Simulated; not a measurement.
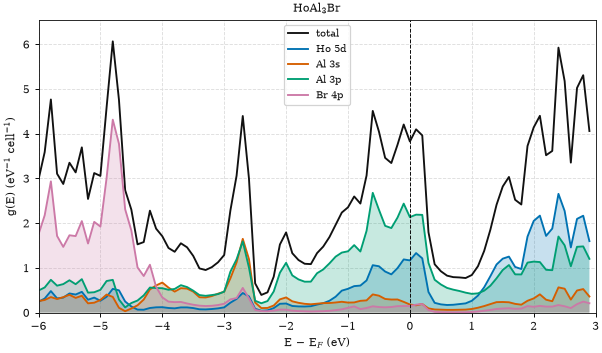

Density of states. Energies are counted from the Fermi level. The partial curves are projected on Löwdin-orthogonalised atomic shells.

System: HoAl3Br, space group P4mm (No. 99), 5 atoms in the cell.

```cif
data_structure
_symmetry_space_group_name_H-M 'P4mm'
_symmetry_Int_Tables_number 99
_cell_length_a 3.8838
_cell_length_b 3.8838
_cell_length_c 7.7190
_cell_angle_alpha 90.000
_cell_angle_beta 90.000
_cell_angle_gamma 90.000
_cell_volume 116.43
loop_
_atom_site_label
_atom_site_type_symbol
_atom_site_symmetry_multiplicity
_atom_site_Wyckoff_symbol
_atom_site_fract_x
_atom_site_fract_y
_atom_site_fract_z
_atom_site_occupancy
Ho1 Ho 1 a 0.00000 0.00000 0.20249 1
Al1 Al 2 c 0.50000 0.00000 0.88254 1
Al2 Al 1 a 0.00000 0.00000 0.62731 1
Br1 Br 1 b 0.50000 0.50000 0.33991 1
```

Method: DFT PBE, scalar-relativistic, plane waves, PAW; 4f electrons in the core of a trivalent norm-conserving potential, no spin polarisation, 10×10×6 k mesh, 690 eV cutoff, Gaussian smearing of 0.1 eV.

### What is the density of states at the Fermi level?

It is a metal. The density of states at the Fermi level isn't well fixed here: it changes fast, and within 0.3 eV it runs from 1.8 to 4.2 per eV and cell.

### Which states dominate at the Fermi level?

By projected weight, the states within 0.3 eV of the Fermi level are Al 3p (55 %) and Ho 5d (30 %).

The open f shell carries no moment in this run, so this isn't likely the ground state. The structure is an invented one, so it need not be a known or stable phase. Spin-orbit coupling is left out, which matters for Ho.

Cost: the PBE single point behind this (5 atoms in its input) took 3.6 min of wall time on one thread of Intel Xeon at 2.5 GHz (Skylake/Cascade Lake), with a peak memory of 0.86 GiB. The command was `dft run input.yaml --threads 1 --pin off --max-ram 2560MiB --backend cpu --events-out ev --progress --plain --runs-dir out`. The host was shared, and the program was a development build.
